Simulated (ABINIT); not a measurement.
## Hubbard response calculation of MnIr (part 1 of 4)

The run: hubbard response calculation of MnIr (P1, 4 atoms in the cell). Method and program: Kohn-Sham DFT of a periodic cell, LDA-PZ, DFT+U, JTH PAW LDA v2.0, spin-polarised (ABINIT 10.8.3).

The structure derives from a Materials Project entry.

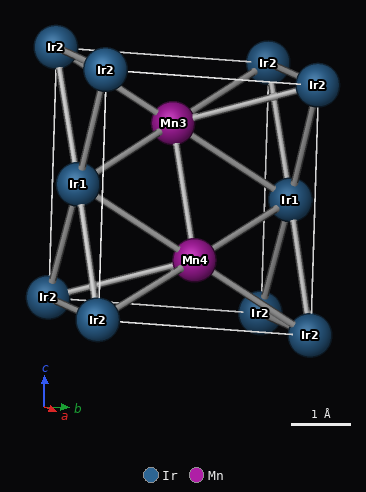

The input geometry (ball-and-stick view of the cell of the calculation, seen slightly off an axis; atoms are numbered from 1 in the order of the input). An atom can appear more than once, as a periodic image. Near neighbours in the periodic cell (some may lie outside the picture): Ir has 6 Ir at 2.46 to 2.70 Å and 6 Mn at 2.60 to 2.69 Å; Mn has 6 Ir at 2.60 to 2.69 Å and 6 Mn at 2.47 to 2.72 Å.

Summary

| quantity | value |
| --- | --- |
| outcome | converged |
| space group (tolerance 0.01 Å) | P1 (1) |
| electrons treated | 60 |
| free energy | −9910.9388 eV |
| Fermi energy | 12.388 eV |
| gap on the k-point mesh | none (metallic) |
| net moment of the cell | −0.04 μB |
| pressure | −8.27 GPa |
| largest force (length of the vector) | 0.366 eV/Å |
| hardware | 1 thread of Arm Neoverse V2, 112 GiB of memory available, shared host |
| wall time | 17 min |
| peak memory | 0.18 GiB |

Points of doubt noted for this run: cell small for linear response; cutoff too low for stress. Spin–orbit coupling is left out, which matters for Ir. The k-point mesh is coarse for a cell of this size, so the results may not be converged.

Input
```
# Datasets
ndtset 3

# Pseudopotentials
pp_dirpath "./"
pseudos "Ir.LDA_PW-JTH.xml, Mn.LDA_PW-JTH.xml"

# Structure
acell 3*1.0 Angstrom
rprim
     2.6748620600    -0.1248939300    -0.0482702400
    -1.4507381700     0.7919307200     4.3841039400
     0.2163226300    -4.4129216100     0.0064968700
ntypat 2
znucl 77 25
natom 4
typat 1 1 2 2
chkprim 0
chksymtnons 0
tolsym 1.0e-6
xred
   0.5021049200   0.0023484500   0.4988869400
   0.9986874000   0.9969158100   0.0013241800
   0.2536903700   0.4979871400   0.7514459800
   0.7455173100   0.5027486000   0.2483429000

# Plane-wave basis
ecut 598.650497 eV
pawecutdg 44.0
pawovlp 30

# k points
kptopt 2
ngkpt 5 3 3
nshiftk 1
shiftk 0.0 0.0 0.0

# Exchange and correlation
ixc -1009

# Bands and occupations
nband 39
occopt 6
tsmear 0.00734986

# Spin
nsppol 2
spinat
     0.0000000000     0.0000000000     0.6000000000
     0.0000000000     0.0000000000    -0.6000000000
     0.0000000000     0.0000000000     4.0000000000
     0.0000000000     0.0000000000    -4.0000000000
nsym 1

# DFT+U
usepawu 1
lpawu 2 -1
upawu 4.0 0.0 eV
jpawu 0.0 0.0 eV
dmatpuopt 3

# SCF cycle
nstep 120
nline 6
tolvrs 1.0e-9

# Output
prteig 0
prtebands 0
prtden 0
prtwf 0

# Linear response
irdwfk 1
macro_uj 1
pawujat 1
pawujv1 -0.1 eV
pawujv2 0.05 eV
pawujv3 0.1 eV
```

File gs.abi
```
# Pseudopotentials
pp_dirpath "./"
pseudos "Ir.LDA_PW-JTH.xml, Mn.LDA_PW-JTH.xml"

# Structure
acell 3*1.0 Angstrom
rprim
     2.6748620600    -0.1248939300    -0.0482702400
    -1.4507381700     0.7919307200     4.3841039400
     0.2163226300    -4.4129216100     0.0064968700
ntypat 2
znucl 77 25
natom 4
typat 1 1 2 2
chkprim 0
chksymtnons 0
tolsym 1.0e-6
xred
   0.5021049200   0.0023484500   0.4988869400
   0.9986874000   0.9969158100   0.0013241800
   0.2536903700   0.4979871400   0.7514459800
   0.7455173100   0.5027486000   0.2483429000

# Plane-wave basis
ecut 598.650497 eV
pawecutdg 44.0
pawovlp 30

# k points
kptopt 2
ngkpt 5 3 3
nshiftk 1
shiftk 0.0 0.0 0.0

# Exchange and correlation
ixc -1009

# Bands and occupations
nband 39
occopt 6
tsmear 0.00734986

# Spin
nsppol 2
spinat
     0.0000000000     0.0000000000     0.6000000000
     0.0000000000     0.0000000000    -0.6000000000
     0.0000000000     0.0000000000     4.0000000000
     0.0000000000     0.0000000000    -4.0000000000
nsym 1

# DFT+U
usepawu 1
lpawu 2 -1
upawu 4.0 0.0 eV
jpawu 0.0 0.0 eV
dmatpuopt 3

# SCF cycle
nstep 120
nline 6
tolvrs 1.0e-9

# Output
prteig 0
prtebands 0
prtden 0
```

Launched with:
```bash
abinit gs.abi > log 2>&1
ln -s gso_WFK runi_DS1_WFK
ln -s gso_WFK runi_DS2_WFK
ln -s gso_WFK runi_DS3_WFK
abinit run.abi > log 2>&1
lruj runo_DS1_LRUJ.nc runo_DS2_LRUJ.nc runo_DS3_LRUJ.nc > lruj.log 2>&1
```

What the program printed
```
.Version 10.8.3 of ABINIT
 DATASET    1 : space group P1 (#  1); Bravais aP (primitive triclinic)
================================================================================
 Values of the parameters that define the memory need for DATASET  1.
     intxc =       0    ionmov =       0      iscf =      17    lmnmax =      18
     lnmax =       6     mgfft =      40  mpssoang =       3    mqgrid =    3001
     natom =       4  nloc_mem =       2    nspden =       2   nspinor =       1
    nsppol =       2      nsym =       1    n1xccc =       1    ntypat =       2
    occopt =       6   xclevel =       1
       mpw =        1721          nfft =       34560          nkpt =          23
 PAW method is used; the additional fine FFT grid is defined by:
   mgfftf=        54    nfftf =     86400
================================================================================
================================================================================

 DATASET    2 : space group P1 (#  1); Bravais aP (primitive triclinic)
================================================================================
 Values of the parameters that define the memory need for DATASET  2.
     intxc =       0    ionmov =       0      iscf =      17    lmnmax =      18
     lnmax =       6     mgfft =      40  mpssoang =       3    mqgrid =    3001
     natom =       4  nloc_mem =       2    nspden =       2   nspinor =       1
    nsppol =       2      nsym =       1    n1xccc =       1    ntypat =       2
    occopt =       6   xclevel =       1
       mpw =        1721          nfft =       34560          nkpt =          23
 PAW method is used; the additional fine FFT grid is defined by:
   mgfftf=        54    nfftf =     86400
================================================================================
================================================================================

 DATASET    3 : space group P1 (#  1); Bravais aP (primitive triclinic)
================================================================================
 Values of the parameters that define the memory need for DATASET  3.
     intxc =       0    ionmov =       0      iscf =      17    lmnmax =      18
     lnmax =       6     mgfft =      40  mpssoang =       3    mqgrid =    3001
     natom =       4  nloc_mem =       2    nspden =       2   nspinor =       1
    nsppol =       2      nsym =       1    n1xccc =       1    ntypat =       2
    occopt =       6   xclevel =       1
       mpw =        1721          nfft =       34560          nkpt =          23
 PAW method is used; the additional fine FFT grid is defined by:
   mgfftf=        54    nfftf =     86400
================================================================================
================================================================================

--------------------------------------------------------------------------------
------------- Echo of variables that govern the present computation ------------
--------------------------------------------------------------------------------
 -outvars: echo values of preprocessed input variables --------
            acell      1.8897261259E+00  1.8897261259E+00  1.8897261259E+00 Bohr
              amu      1.92220000E+02  5.49380500E+01
         atvshift1      -0.00367   -0.00367   -0.00367   -0.00367   -0.00367
                        -0.00367   -0.00367   -0.00367   -0.00367   -0.00367
                         0.00000    0.00000    0.00000    0.00000    0.00000
                         0.00000    0.00000    0.00000    0.00000    0.00000
                         0.00000    0.00000    0.00000    0.00000    0.00000
                         0.00000    0.00000    0.00000    0.00000    0.00000
                         0.00000    0.00000    0.00000    0.00000    0.00000
                         0.00000    0.00000    0.00000    0.00000    0.00000
         atvshift2       0.00184    0.00184    0.00184    0.00184    0.00184
                         0.00184    0.00184    0.00184    0.00184    0.00184
                         0.00000    0.00000    0.00000    0.00000    0.00000
                         0.00000    0.00000    0.00000    0.00000    0.00000
                         0.00000    0.00000    0.00000    0.00000    0.00000
                         0.00000    0.00000    0.00000    0.00000    0.00000
                         0.00000    0.00000    0.00000    0.00000    0.00000
                         0.00000    0.00000    0.00000    0.00000    0.00000
         atvshift3       0.00367    0.00367    0.00367    0.00367    0.00367
                         0.00367    0.00367    0.00367    0.00367    0.00367
                         0.00000    0.00000    0.00000    0.00000    0.00000
                         0.00000    0.00000    0.00000    0.00000    0.00000
                         0.00000    0.00000    0.00000    0.00000    0.00000
                         0.00000    0.00000    0.00000    0.00000    0.00000
                         0.00000    0.00000    0.00000    0.00000    0.00000
                         0.00000    0.00000    0.00000    0.00000    0.00000
          chkprim           0
      chksymtnons           0
           diemix      4.50000000E-01
        dmatpuopt           3
             ecut      2.20000000E+01 Hartree
           irdwfk           1
              ixc       -1009
           jdtset        1    2    3
           kptopt           2
         kptrlatt        5    0    0      0    3    0      0    0    3
          kptrlen      2.50477074E+01
            lpawu           2      -1
         macro_uj        1
            natom           4
            nband          39
        natvshift        5
           ndtset           3
            ngfft          24      40      36
          ngfftdg          32      54      50
             nkpt          23
            nline           6
           nspden           2
           nsppol           2
            nstep         120
             nsym           1
           ntypat           2
           occopt           6
        pawecutdg      4.40000000E+01 Hartree
          pawovlp      3.0000000000E+01
           pawujv1    -3.6749322176E-03 Hartree
           pawujv2     1.8374661088E-03 Hartree
           pawujv3     3.6749322176E-03 Hartree
           prtden           0
        prtebands           0
           prteig           0
            prtwf           0
            rprim      2.6748620600E+00 -1.2489393000E-01 -4.8270240000E-02
                      -1.4507381700E+00  7.9193072000E-01  4.3841039400E+00
                       2.1632263000E-01 -4.4129216100E+00  6.4968700000E-03
          spgroup           1
           spinat      0.0000000000E+00  0.0000000000E+00  6.0000000000E-01
                       0.0000000000E+00  0.0000000000E+00 -6.0000000000E-01
                       0.0000000000E+00  0.0000000000E+00  4.0000000000E+00
                       0.0000000000E+00  0.0000000000E+00 -4.0000000000E+00
           tolsym      1.00000000E-06
           tolvrs      1.00000000E-09
           tsmear      7.34986000E-03 Hartree
            typat      1  1  2  2
            upawu      1.46997289E-01  0.00000000E+00 Hartree
          usepawu           1
           useylm           1
           xangst      1.4475749495E+00 -2.2623990055E+00 -1.0699672502E-02
                       1.2253736683E+00  6.5891475843E-01  4.3223842530E+00
                       1.1869256423E-01 -2.9533852769E+00  2.1758637343E+00
                       1.3185215729E+00 -7.9088627605E-01  2.1697292701E+00
            xcart      2.7355202013E+00 -4.2753145079E+00 -2.0219450665E-02
                       2.3156206350E+00  1.2451684337E+00  8.1681224491E+00
                       2.2429643958E-01 -5.5810893176E+00  4.1117865452E+00
                       2.4916446639E+00 -1.4945584585E+00  4.1001940879E+00
             xred      5.0210492000E-01  2.3484500000E-03  4.9888694000E-01
                       9.9868740000E-01  9.9691581000E-01  1.3241800000E-03
                       2.5369037000E-01  4.9798714000E-01  7.5144598000E-01
                       7.4551731000E-01  5.0274860000E-01  2.4834290000E-01
            znucl       77.00000   25.00000

================================================================================

 chkinp: Checking input parameters for consistency, jdtset=   1.

 chkinp: Checking input parameters for consistency, jdtset=   2.

 chkinp: Checking input parameters for consistency, jdtset=   3.

================================================================================
== DATASET  1 ==================================================================

--- !DatasetInfo
iteration_state: {dtset: 1, }
dimensions: {natom: 4, nkpt: 23, mband: 39, nsppol: 2, nspinor: 1, nspden: 2, mpw: 1721, }
cutoff_energies: {ecut:  22.0, pawecutdg:  44.0, }
electrons: {nelect:   6.00000000E+01, charge:   0.00000000E+00, occopt:   6.00000000E+00, tsmear:   7.34986000E-03, }
meta: {optdriver: 0, ionmov: 0, optcell: 0, iscf: 17, paral_kgb: 0, }
...

 Real(R)+Recip(G) space primitive vectors, cartesian coordinates (Bohr,Bohr^-1):
 R(1)=  5.0547567 -0.2360153 -0.0912175  G(1)=  0.1994533  0.0098718  0.0642176
 R(2)= -2.7414978  1.4965322  8.2847558  G(2)=  0.0022038  0.0002867  0.1213811
 R(3)=  0.4087905 -8.3392133  0.0122773  G(3)= -0.0052494 -0.1201433  0.0199652
 Unit cell volume ucvol=  3.4648078E+02 bohr^3
 Angles (23,13,12)=  1.00521554E+02  8.45227185E+01  1.09511425E+02 degrees

 Coarse grid specifications (used for wave-functions):

 getcut: wavevector=  0.0000  0.0000  0.0000  ngfft=  24  40  36
         ecut(hartree)=     22.000   => boxcut(ratio)=   2.04282

 Fine grid specifications (used for densities):

 getcut: wavevector=  0.0000  0.0000  0.0000  ngfft=  32  54  50
         ecut(hartree)=     44.000   => boxcut(ratio)=   2.00670

--- Pseudopotential description ------------------------------------------------
- pspini: atom type   1  psp file is ./Ir.LDA_PW-JTH.xml
 Pseudopotential format is: paw10
 basis_size (lnmax)=  6 (lmn_size= 18), orbitals=   0   0   1   1   2   2
 Spheres core radius: rc_sph= 2.51065676
 Shapefunction is SIN type: shapef(r)=[sin(pi*r/rshp)/(pi*r/rshp)]**2
 Radius for shape functions =  2.20407242
 Compensation charge density is not taken into account in XC energy/potential

- pspini: atom type   2  psp file is ./Mn.LDA_PW-JTH.xml
 Pseudopotential format is: paw10
 basis_size (lnmax)=  6 (lmn_size= 18), orbitals=   0   0   1   1   2   2
 Spheres core radius: rc_sph= 2.11191681
 Shapefunction is SIN type: shapef(r)=[sin(pi*r/rshp)/(pi*r/rshp)]**2
 Radius for shape functions =  1.80270168
 Compensation charge density is not taken into account in XC energy/potential

   7.61563709E+03                                ecore*ucvol(ha*bohr**3)
--------------------------------------------------------------------------------

-inwffil : will read wavefunctions from disk file runi_DS1_WFK

 ******************************************
 DFT+U Method used: FLL
 ******************************************

================================================================================

--- !BeginCycle
iteration_state: {dtset: 1, }
solver: {iscf: 17, nstep: 120, nline: 6, wfoptalg: 10, }
tolerances: {tolvrs: 1.00E-09, }
...
```
